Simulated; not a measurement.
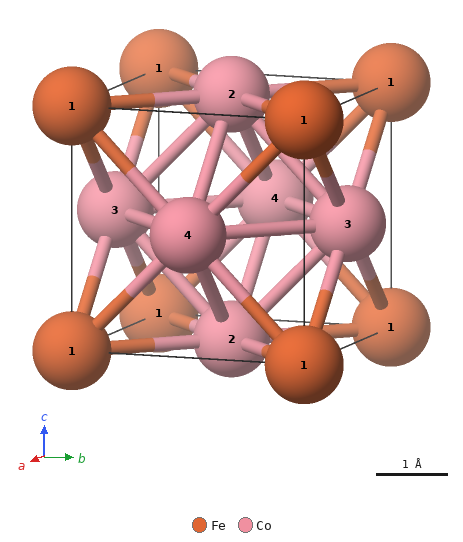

**Figure 1.** The structure as given in the input (ball-and-stick view of the cell of the calculation, seen slightly off an axis; atoms are numbered from 1 in the order of the input).

## Run report: FeCo3, single-point calculation

The run: single-point calculation of FeCo3 (Pm-3m, 4 atoms in the cell). Method and program: DFT r2SCAN, scalar-relativistic, plane waves, PAW, spin-polarised.

The structure derives from a Materials Project entry. Figures and captions count atoms from 1; the log counts them from 0 in places.

### Input file
```yaml
crystal:
  lattice:
    - [3.5370927848, 0.0, 0.0]
    - [0.0, 3.5370927848, 0.0]
    - [0.0, 0.0, 3.5370927848]
  atoms:
    - { symbol: Fe, position: [0.0, 0.0, 0.0], spin: 3.21 }
    - { symbol: Co, position: [0.5, 0.5, 0.0], spin: 2.09 }
    - { symbol: Co, position: [0.5, 0.0, 0.5], spin: 2.09 }
    - { symbol: Co, position: [0.0, 0.5, 0.5], spin: 2.09 }
basis:
  ecutwfc: 500
kpoints:
  mp_grid: { grid: [14, 14, 14] }
hamiltonian:
  xc: r2scan
scf:
  occupations: { method: gaussian, width: 0.15 }
output:
  forces: true
  stress: true
  eigenvalues: true
  populations: true
  write_density: true
  write_potential: true
  elf: true
  volumetric_format: npy
magnetization:
  spin_polarized: true
```

Hardware: 1 thread of Intel Xeon (Sapphire Rapids), 32 GiB of memory available, shared host.

Command:
```bash
dft run input.yaml --threads 1 --pin off --max-ram 2560MiB --backend cpu --events-out ev --progress --plain --runs-dir out
```

### What the program printed
```
Engine: dft, x86_64-unknown-linux-gnu
Pseudopotentials: kind: paw
Pseudopotential: Fe, paw, valence charge 16, recommended cutoff 500 eV (meta_gga), Fe.paw
Pseudopotential: Co, paw, valence charge 17, recommended cutoff 500 eV (meta_gga), Co.paw
Functional definition: r2SCAN
  parameter k0 = 0.174
  parameter k1 = 0.065
  parameter a1 = 4.9479
  exchange = r2scan_x(k0 = k0, k1 = k1, a1 = a1)
  correlation = r2scan_c
Crystal: 4 atoms, lattice volume = 44.253 Å³
Basis set: ecut = 500 eV, 1141 PW (Γ), exchange–correlation on 108×108×108 points (64 copies of the dense FFT grid, shifted against one another)
Bands: 46, of which v1, the nominal top of the filled ones, is band 34 counted from 1 (33 counted from 0)
Symmetry: 48 space group operations
Space group: Pm-3m (ITA 221), of the structure as read, at distance tolerance 3.5e-5 Å
Magnetic group: BNS 221.92 (UNI 1594), of the structure as read, at distance tolerance 3.5e-5 Å
k-points: 120 of 2744
Non-local potential: Fe, projectors of the file, l = 0: 3, l = 1: 2, l = 2: 3, l = 3: 1
Non-local potential: Co, projectors of the file, l = 0: 3, l = 1: 2, l = 2: 3, l = 3: 1
PAW form: soft (Blöchl's): semilocal exchange-correlation on the pseudo side does not see the compensation charge
PAW frozen core: Fe, regenerated for the run's functional (the file was generated under x = pbe(κ = 0.804, μ = 0.2195149727645171), c = pbe(β = 0.06672455060314922))
PAW frozen core: Co, regenerated for the run's functional (the file was generated under x = pbe(κ = 0.804, μ = 0.2195149727645171), c = pbe(β = 0.06672455060314922))
PAW one-centre angular grid: Fe, 590 points (default); XC on 160 Gauss nodes
PAW one-centre angular grid: Co, 590 points (default); XC on 160 Gauss nodes
Initial density: superposition of atomic densities (chi_scale 0.1, normalization cell)
Starting moments: Σ|m| = 9.48 μB on 4 of 4 sites
Initial wavefunctions: pseudopotential atomic-orbital guess
Functional: x = r2scan, c = r2scan; τ floored in thin density (d = 2e-4 eV/Å³)
SCF iter   1: F=—  HF=-19878.713644 eV  |F-HF|=—  |Δ(HF+E_count)|=         —  Δρ=9.28e-2 (↑2.61e-2 ↓9.28e-2)  dr2=3.56e0  dr2_τ=2.99e-2  dr2_m=5.64e-1  M=8.755 μB ∫|m|=9.162 μB  β_m=1.00  ethr=3.10e-3  ⟨swp⟩=5.7  Hψ=36060  notcnv=0  defer=147
Mixer restart at iter 1: flushing history
preconditioner: auto → Kerker (q_TF=auto, 2.924 Å⁻¹)  [metal: Δε(μ)=0.000 eV  Ē_g=9.524 eV  σ=0.150 eV  W_gap=0.00  n_scr=18 (ndim 8)  ℏωp=33.0 eV  f_vac=0.000  D(μ)=3.70/eV (n_scr^D=32)]
spin=Collinear: Kerker preconditioning applied to the charge; magnetization (m = ρ↑ − ρ↓) channel mixes plain (no charge-response kernel on spin).
SCF iter   2: F=—  HF=-19878.214048 eV  |F-HF|=—  |Δ(HF+E_count)|=   5.00e-1  Δρ=2.64e-2 (↑9.46e-3 ↓2.64e-2)  dr2=3.34e-1  dr2_τ=2.67e-2  dr2_m=5.38e-2  M=8.566 μB ∫|m|=9.428 μB  β_m=1.00  ethr=3.10e-3  ⟨swp⟩=2.5  Hψ=18882  notcnv=0  defer=888  κ⁻¹=1.0e0(r=1)
SCF iter   3: F=—  HF=-19879.193592 eV  |F-HF|=—  |Δ(HF+E_count)|=   9.80e-1  Δρ=1.17e-2 (↑8.34e-3 ↓1.17e-2)  dr2=5.66e-2  dr2_τ=1.94e-3  dr2_m=2.53e-3  M=8.434 μB ∫|m|=9.499 μB  β_m=1.00  ethr=4.99e-4  ⟨swp⟩=2.2  Hψ=15887  notcnv=0  defer=898  κ⁻¹=2.8e-2(r=2)
SCF iter   4: F=—  HF=-19879.680268 eV  |F-HF|=—  |Δ(HF+E_count)|=         —  Δρ=2.52e-2 (↑8.25e-3 ↓2.52e-2)  dr2=2.01e-1  dr2_τ=1.60e-3  dr2_m=4.76e-2  M=8.626 μB ∫|m|=9.672 μB  β_m=1.00  ethr=8.45e-5  ⟨swp⟩=2.0  Hψ=17914  notcnv=0  defer=893
Mixer restart at iter 4: flushing history
SCF iter   5: F=—  HF=-19880.633882 eV  |F-HF|=—  |Δ(HF+E_count)|=   9.54e-1  Δρ=4.95e-2 (↑2.44e-2 ↓4.95e-2)  dr2=1.24e0  dr2_τ=3.56e-3  dr2_m=9.67e-2  M=8.250 μB ∫|m|=9.349 μB  β_m=1.00  ethr=7.46e-5  ⟨swp⟩=2.0  Hψ=21346  notcnv=0  defer=895
SCF iter   6: F=—  HF=-19880.560533 eV  |F-HF|=—  |Δ(HF+E_count)|=   7.33e-2  Δρ=1.74e-2 (↑1.19e-2 ↓1.74e-2)  dr2=2.53e-1  dr2_τ=1.22e-2  dr2_m=3.47e-3  M=8.211 μB ∫|m|=9.291 μB  β_m=1.00  ethr=7.46e-5  ⟨swp⟩=2.2  Hψ=23060  notcnv=0  defer=907  κ⁻¹=1.0e0(r=1)
SCF iter   7: F=—  HF=-19880.618802 eV  |F-HF|=—  |Δ(HF+E_count)|=   5.83e-2  Δρ=5.80e-3 (↑5.04e-3 ↓5.80e-3)  dr2=4.47e-2  dr2_τ=3.07e-4  dr2_m=1.19e-4  M=8.180 μB ∫|m|=9.246 μB  β_m=1.00  ethr=7.46e-5  ⟨swp⟩=2.0  Hψ=21277  notcnv=0  defer=907  κ⁻¹=5.0e-2(r=2)
SCF iter   8: F=—  HF=-19880.627367 eV  |F-HF|=—  |Δ(HF+E_count)|=   8.56e-3  Δρ=3.32e-3 (↑3.05e-3 ↓3.32e-3)  dr2=1.45e-2  dr2_τ=2.39e-4  dr2_m=4.74e-5  M=8.158 μB ∫|m|=9.217 μB  β_m=1.00  ethr=6.68e-5  ⟨swp⟩=1.2  Hψ=12452  notcnv=0  defer=907  κ⁻¹=2.0e-3(r=3)
SCF iter   9: F=—  HF=-19880.620725 eV  |F-HF|=—  |Δ(HF+E_count)|=   6.64e-3  Δρ=2.69e-3 (↑1.92e-3 ↓2.69e-3)  dr2=2.55e-3  dr2_τ=9.77e-5  dr2_m=1.13e-4  M=8.131 μB ∫|m|=9.177 μB  β_m=1.00  ethr=2.16e-5  ⟨swp⟩=2.0  Hψ=18122  notcnv=0  defer=907  κ⁻¹=7.9e-4(r=4)
SCF iter  10: F=—  HF=-19880.623211 eV  |F-HF|=—  |Δ(HF+E_count)|=   2.49e-3  Δρ=2.30e-3 (↑1.67e-3 ↓2.30e-3)  dr2=3.21e-3  dr2_τ=2.49e-5  dr2_m=7.69e-5  M=8.130 μB ∫|m|=9.174 μB  β_m=1.00  ethr=3.80e-6  ⟨swp⟩=2.0  Hψ=17537  notcnv=0  defer=907  κ⁻¹=5.4e-5(r=5)
SCF iter  11: F=—  HF=-19880.625960 eV  |F-HF|=—  |Δ(HF+E_count)|=   2.75e-3  Δρ=5.25e-4 (↑3.54e-4 ↓5.25e-4)  dr2=3.06e-4  dr2_τ=3.79e-6  dr2_m=5.13e-6  M=8.149 μB ∫|m|=9.197 μB  β_m=1.00  ethr=3.80e-6  ⟨swp⟩=2.0  Hψ=18475  notcnv=0  defer=907  κ⁻¹=2.3e-5(r=6)
SCF iter  12: F=—  HF=-19880.625621 eV  |F-HF|=—  |Δ(HF+E_count)|=   3.39e-4  Δρ=6.40e-4 (↑4.01e-4 ↓6.40e-4)  dr2=2.79e-4  dr2_τ=1.33e-6  dr2_m=1.32e-5  M=8.150 μB ∫|m|=9.200 μB  β_m=1.00  ethr=4.57e-7  ⟨swp⟩=2.0  Hψ=18180  notcnv=0  defer=907  κ⁻¹=1.7e-5(r=7)
SCF iter  13: F=—  HF=-19880.626235 eV  |F-HF|=—  |Δ(HF+E_count)|=   6.14e-4  Δρ=2.54e-4 (↑1.97e-4 ↓2.54e-4)  dr2=6.04e-5  dr2_τ=4.20e-7  dr2_m=1.44e-6  M=8.141 μB ∫|m|=9.188 μB  β_m=1.00  ethr=4.16e-7  ⟨swp⟩=2.0  Hψ=18975  notcnv=0  defer=907  κ⁻¹=3.8e-6(r=8)
SCF iter  14: F=—  HF=-19880.626239 eV  |F-HF|=—  |Δ(HF+E_count)|=   3.74e-6  Δρ=1.16e-4 (↑7.38e-5 ↓1.16e-4)  dr2=1.01e-5  dr2_τ=9.86e-8  dr2_m=3.19e-7  M=8.141 μB ∫|m|=9.188 μB  β_m=1.00  ethr=9.01e-8  ⟨swp⟩=2.0  Hψ=16820  notcnv=0  defer=907  κ⁻¹=7.1e-6(r=8)
SCF iter  15: F=—  HF=-19880.626259 eV  |F-HF|=—  |Δ(HF+E_count)|=   2.04e-5  Δρ=7.68e-5 (↑3.98e-5 ↓7.68e-5)  dr2=4.32e-6  dr2_τ=2.86e-8  dr2_m=2.08e-7  M=8.142 μB ∫|m|=9.190 μB  β_m=1.00  ethr=1.50e-8  ⟨swp⟩=2.0  Hψ=18752  notcnv=0  defer=907  κ⁻¹=8.7e-6(r=8)
SCF iter  16: F=—  HF=-19880.626258 eV  |F-HF|=—  |Δ(HF+E_count)|=   5.73e-7  Δρ=4.13e-5 (↑2.13e-5 ↓4.13e-5)  dr2=1.41e-6  dr2_τ=5.77e-9  dr2_m=6.20e-8  M=8.143 μB ∫|m|=9.190 μB  β_m=1.00  ethr=6.45e-9  ⟨swp⟩=2.4  Hψ=15093  notcnv=0  defer=907  κ⁻¹=9.3e-7(r=8)
SCF iter  17: F=—  HF=-19880.626258 eV  |F-HF|=—  |Δ(HF+E_count)|=   7.80e-7  Δρ=2.04e-5 (↑1.53e-5 ↓2.04e-5)  dr2=2.26e-7  dr2_τ=3.90e-9  dr2_m=1.36e-8  M=8.143 μB ∫|m|=9.190 μB  β_m=1.00  ethr=2.10e-9  ⟨swp⟩=2.0  Hψ=16283  notcnv=0  defer=907  κ⁻¹=4.1e-6(r=8)
SCF iter  18: F=—  HF=-19880.626260 eV  |F-HF|=—  |Δ(HF+E_count)|=   2.11e-6  Δρ=1.00e-5 (↑5.63e-6 ↓1.00e-5)  dr2=6.04e-8  dr2_τ=9.88e-10  dr2_m=6.86e-9  M=8.142 μB ∫|m|=9.190 μB  β_m=1.00  ethr=3.37e-10  ⟨swp⟩=2.3  Hψ=19421  notcnv=0  defer=907  κ⁻¹=8.0e-7(r=8)
SCF iter  19: F=—  HF=-19880.626260 eV  |F-HF|=—  |Δ(HF+E_count)|=   4.61e-9  Δρ=8.04e-6 (↑3.60e-6 ↓8.04e-6)  dr2=2.92e-8  dr2_τ=3.00e-10  dr2_m=4.18e-9  M=8.142 μB ∫|m|=9.190 μB  β_m=1.00  ethr=9.01e-11  ⟨swp⟩=1.0  Hψ=11042  notcnv=0  defer=907  κ⁻¹=1.2e-6(r=8)
SCF iter  20: F=—  HF=-19880.626260 eV  |F-HF|=—  |Δ(HF+E_count)|=   2.29e-7  Δρ=3.70e-6 (↑2.13e-6 ↓3.70e-6)  dr2=9.91e-9  dr2_τ=6.49e-11  dr2_m=5.80e-10  M=8.142 μB ∫|m|=9.190 μB  β_m=1.00  ethr=4.35e-11  ⟨swp⟩=2.1  Hψ=18073  notcnv=0  defer=907  κ⁻¹=8.8e-7(r=8)
SCF iter  21: F=-19880.626260 eV  HF=-19880.626260 eV  |F-HF|=1.91e-9  |Δ(HF+E_count)|=   1.87e-8  Δρ=2.37e-6 (↑1.03e-6 ↓2.37e-6)  dr2=4.04e-9  dr2_τ=3.10e-11  dr2_m=2.29e-10  M=8.142 μB ∫|m|=9.190 μB  ethr=1.48e-11  ⟨swp⟩=10.6  Hψ=71378  notcnv=0
SCF 1 converged in 21 iterations: F = -19880.626260 eV  dr2 = 4.04e-9
  greatest PAW one-centre occupation: 1.005 electrons in one spin orbital (limit 2), on the Fe atom at site 0 (counted from 0), in its partial waves of l = 1
```

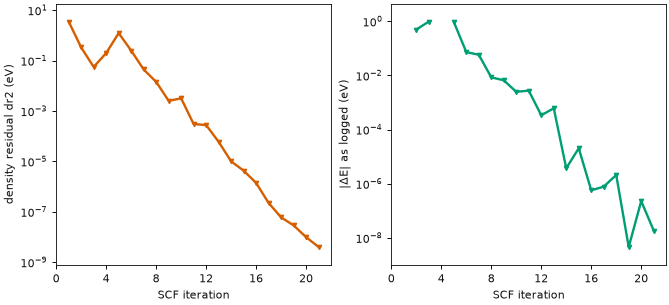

**Figure 2.** Convergence of the self-consistent field: density residual dr2 and size of the energy change against the SCF iteration. The residual falls unevenly and jumps up by a factor of two or more 2 times on the way down.

```
this state was not tested for a lower state beside it, because the mixer in use, unlike msr1, does not test its closes by its own steps (another_mixer; see scf.mixing.algorithm and scf.lower_state_search)
SCF converged after 21 iterations
Magnetization: 8.1425 μB (37.5712 up, 29.4288 down)
Absolute magnetization: 9.1945 μB (∫|ρ↑−ρ↓|, with the PAW one-centre terms)
Spin contamination: 0.2785 ħ² per cell (⟨S²⟩ above its minimum at these occupations)
Per-site moments (μB) at R_I (Å): [(2.914719778856506, 1.031704696199962), (1.8945809656897723, 1.031704696199962), (1.8945809656897716, 1.031704696199962), (1.8945809656897727, 1.031704696199962)]
Free energy (F): -19880.626260 eV
Harris-Foulkes:  -19880.626260 eV  (|F-HF|=1.91e-9)
Internal energy: -19880.600702 eV  (E = F + TS)
E sigma→0 (E₀):  -19880.613481 eV
Entropy (-TS):   -0.025558 eV (-6.390 meV/atom)
Fermi energy:    18.714623 eV
--- Per-component energies (eV) ---
  E_band       = -1049.705153
  E_kinetic    = 1710.296857
  E_local      = -10630.422523  (includes V_loc(G=0)·N_el)
  E_nonlocal   = 1593.424604
  E_hartree    = 4461.796703
  E_xc         = -585.768074
  E_vxc        = -857.391994  (∫ρ·V_xc dr)
  E_paw        = -5951.825688  (= ΣΔE_a)
  E_vpaw       = -1845.460821  (= ΣTr[D̂ρ^β])
  E_aug_tail   = 0.000377  (compensation charges beyond the density's cutoff)
  E_vtau       = 56.252239  (kinetic-family band-sum trace: ∫τ·v_τ [+ j·A + Jᵃ·Aᵃ] dr)
  E_ewald      = -10476.927863
  E_core_change = -1.175094  (= ΣΔE_core)
  E_smearing   = -0.025558  (= −TS)
  E_closure    = -0.000000  (closes the sum)
  Σ components = -19880.626260   (vs F -19880.626260, Δ=0.00e0)
--- Forces (eV/Å), atoms counted from 1 ---
  atom   1  Fe    -0.00000000    -0.00000000    -0.00000000
  atom   2  Co     0.00000000    -0.00000000     0.00000000
  atom   3  Co     0.00000000    -0.00000000    -0.00000000
  atom   4  Co     0.00000000    -0.00000000    -0.00000000
  max |Σ_I F_I| component: 4.12e-28 eV/Å
--- Stress (GPa, compression-positive) ---
       -0.163777       0.000000       0.000000
       -0.000000      -0.163777       0.000000
        0.000000       0.000000      -0.163777
  P = ⅓ Tr σ = -0.1638 GPa (-1.638 kbar)
--- Band table (eV; the first three rows and the last of 240) ---
  k-point 0 ↑: bands = ["-81.6575", "-81.6096", "-81.6096", "-73.9868", "-43.6077", "-43.6077", "-43.6077", "-43.3484", "-43.3484", "-43.3484", "-43.3376", "-43.3376", "-43.3376", "-38.6693", "-38.6693", "-38.6693", "9.2131", "12.5568", "12.5568", "12.6419", "13.3739", "13.3739", "13.3739", "15.3323", "15.3323", "15.3323", "16.1019", "16.1019", "16.8707", "16.9112", "16.9112", "17.4989", "17.4989", "17.4989", "17.6714", "17.6714", "17.6714", "21.0229", "21.0229", "21.0229", "28.0232", "28.0232", "28.0767", "33.4592", "33.4592", "33.4592"]
  k-point 1 ↑: bands = ["-81.6570", "-81.6101", "-81.6096", "-73.9868", "-43.6067", "-43.6067", "-43.6060", "-43.3488", "-43.3488", "-43.3485", "-43.3394", "-43.3381", "-43.3381", "-38.6696", "-38.6693", "-38.6693", "9.2828", "12.5812", "12.5926", "12.6720", "13.3962", "13.4006", "13.4006", "15.3053", "15.3533", "15.3533", "16.0777", "16.1113", "16.8451", "16.8801", "16.8953", "17.3843", "17.3843", "17.4990", "17.5881", "17.5881", "17.6714", "20.6384", "21.2381", "21.2381", "28.0378", "28.0691", "28.5242", "33.1811", "33.1811", "33.2410"]
  k-point 2 ↑: bands = ["-81.6554", "-81.6116", "-81.6096", "-73.9868", "-43.6039", "-43.6039", "-43.6010", "-43.3502", "-43.3502", "-43.3488", "-43.3448", "-43.3393", "-43.3393", "-38.6707", "-38.6696", "-38.6696", "9.4900", "12.6409", "12.6966", "12.7671", "13.4624", "13.4807", "13.4807", "15.2260", "15.4156", "15.4156", "16.0076", "16.1390", "16.7586", "16.7889", "16.8600", "17.0227", "17.0227", "17.4493", "17.4493", "17.4992", "17.6716", "19.7182", "21.7948", "21.7948", "28.0828", "28.1060", "29.7359", "32.2929", "32.2929", "32.6857"]
  k-point 119 ↓: bands = ["-78.5406", "-78.5406", "-78.5406", "-69.5483", "-40.6353", "-40.4847", "-40.4847", "-40.4847", "-40.3346", "-40.3346", "-40.2774", "-40.2774", "-40.2774", "-34.2765", "-34.2765", "-34.2765", "14.0484", "14.0536", "14.0536", "14.0536", "17.5491", "17.6831", "17.6831", "17.6831", "17.8559", "17.8559", "17.8559", "17.8961", "17.8961", "18.1256", "18.1256", "18.1256", "20.3142", "20.3142", "20.3142", "20.7258", "20.7258", "20.7258", "20.8611", "20.8611", "26.2325", "26.2325", "26.2325", "26.4375", "39.8850", "39.8850"]
--- Löwdin populations: 4 sites ---
  site symbol       q [e]    m [muB]
     0     Fe     15.7338     2.9310
     1     Co     16.7579     1.8781
     2     Co     16.7579     1.8781
     3     Co     16.7579     1.8781
  spilling = 0.014812 (of n_electrons = 67.000000)
```

### File populations.tsv
```
# site	symbol	l	j	q_up	q_dn
# orbitals = lowdin
# n_electrons = 67.000000
# spilling = 0.014812
0	Fe	0_3S	-	0.993125	0.993739
0	Fe	0_4S	-	0.474335	0.503334
0	Fe	1_3P	-	2.998686	2.998462
0	Fe	2_3D	-	4.866264	1.905856
1	Co	0_3S	-	0.993553	0.993766
1	Co	0_4S	-	0.470314	0.513611
1	Co	1_3P	-	2.998906	2.998538
1	Co	2_3D	-	4.855234	2.934009
2	Co	0_3S	-	0.993553	0.993766
2	Co	0_4S	-	0.470314	0.513611
2	Co	1_3P	-	2.998906	2.998538
2	Co	2_3D	-	4.855234	2.934009
3	Co	0_3S	-	0.993553	0.993766
3	Co	0_4S	-	0.470314	0.513611
3	Co	1_3P	-	2.998906	2.998538
3	Co	2_3D	-	4.855234	2.934009
```

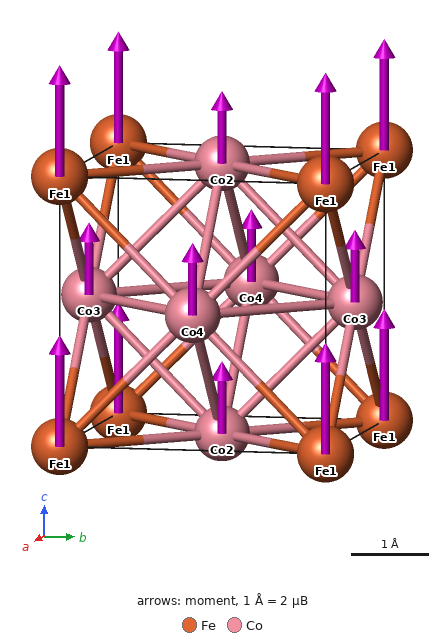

**Figure 3.** Magnetic moments of the sites as pink arrows (ball-and-stick view of the cell of the calculation, seen slightly off an axis; atoms are numbered from 1 in the order of the input); small moments hardly show. The run is collinear, so the axis drawn is arbitrary. Site moments: Fe1 (2.91 μB); all 3 Co atoms (1.89 μB). They are counted near the atoms and needn't add up to the moment of the cell.

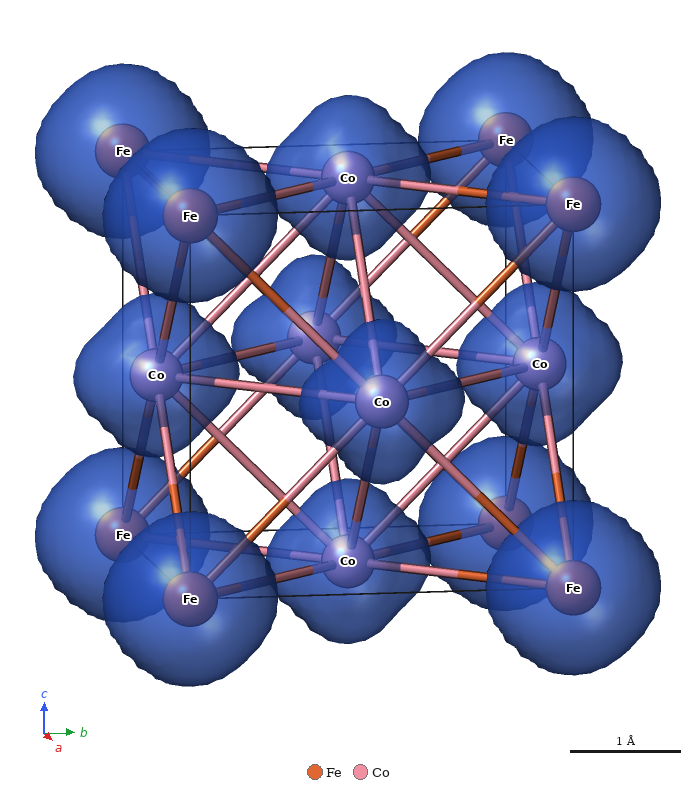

**Figure 4.** Isosurface of the spin density (up minus down) at +0.3 e/Å³ (blue), seen slightly off an axis. Sticks mark near contacts. The outline is the cell set on symmetry axes. The cell of the calculation (4 atoms) carries 8.1 μB net. In a PAW calculation such maps are meaningful between the atoms, not at the nuclei.

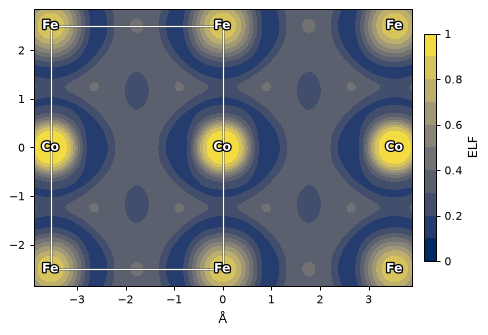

**Figure 5.** ELF on the (110) plane of the conventional cell. The section cuts through Fe and Co sites. Fe–Co (2.50 Å): the ELF is about 0.25 at the midpoint (no localised pair between them). The strong features right at Fe and Co lie inside the PAW spheres (semicore, d or f shells) and say nothing about bonding.

### Summary

```json
{"quantity": "outcome", "value": "converged"}
{"quantity": "space group (tolerance 0.01 Å)", "value": "Pm-3m (221)"}
{"quantity": "electrons treated", "value": "67"}
{"quantity": "free energy", "value": "−19880.6263 eV"}
{"quantity": "Fermi energy", "value": "18.715 eV"}
{"quantity": "gap on the k-point mesh", "value": "none (metallic)"}
{"quantity": "net moment of the cell", "value": "8.14 μB"}
{"quantity": "integrated absolute moment", "value": "9.19 μB"}
{"quantity": "pressure", "value": "−0.16 GPa"}
{"quantity": "largest force (length of the vector)", "value": "under 0.001 eV/Å"}
{"quantity": "wall time", "value": "2.1 min"}
{"quantity": "peak memory", "value": "0.88 GiB"}
```

### Notes

The electronic state found may not be the lowest one. Warnings of the run: the state was not tested for a lower one.
